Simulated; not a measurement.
# Thermal expansion of LiH

LiH, cubic, space group Fm3̄m (No. 225), a = 3.909 Å. Computed with LDA phonons in the quasi-harmonic approximation.

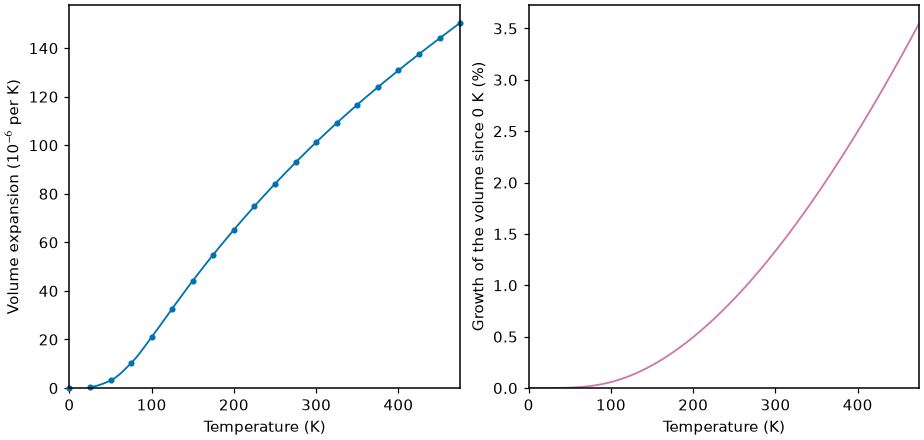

At 300 K the volume grows by 101.2 × 10⁻⁶ per kelvin, which is 33.7 × 10⁻⁶ for a length. From 0 to 475 K the volume grows by 3.55 % in all. The quasi-harmonic approximation behind this lets the phonons depend on the volume and on nothing else, which fails near melting.

Measured cost of this study's runs, whether or not they are used above (unnamed code, LDA, LiH, 2 atoms), all on 4 threads of Arm Neoverse V2, shared host:

| run | k-mesh | cutoff | q-mesh | runs | wall time |
| --- | --- | --- | --- | --- | --- |
| SCF | 8×8×8 | 420 eV | – | 1 | 0.64 s |
| cell relaxation | 10×10×10 | 420 eV | – | 2 | 0.36 to 0.8 s each |
| cell relaxation | 12×12×12 | 420 eV | – | 1 | 0.71 s |
| cell relaxation | 12×12×12 | 550 eV | – | 1 | 0.66 s |
| DFPT phonons and thermal expansion | 12×12×12 | 550 eV | 4×4×4 | 1 | 2.9 min |
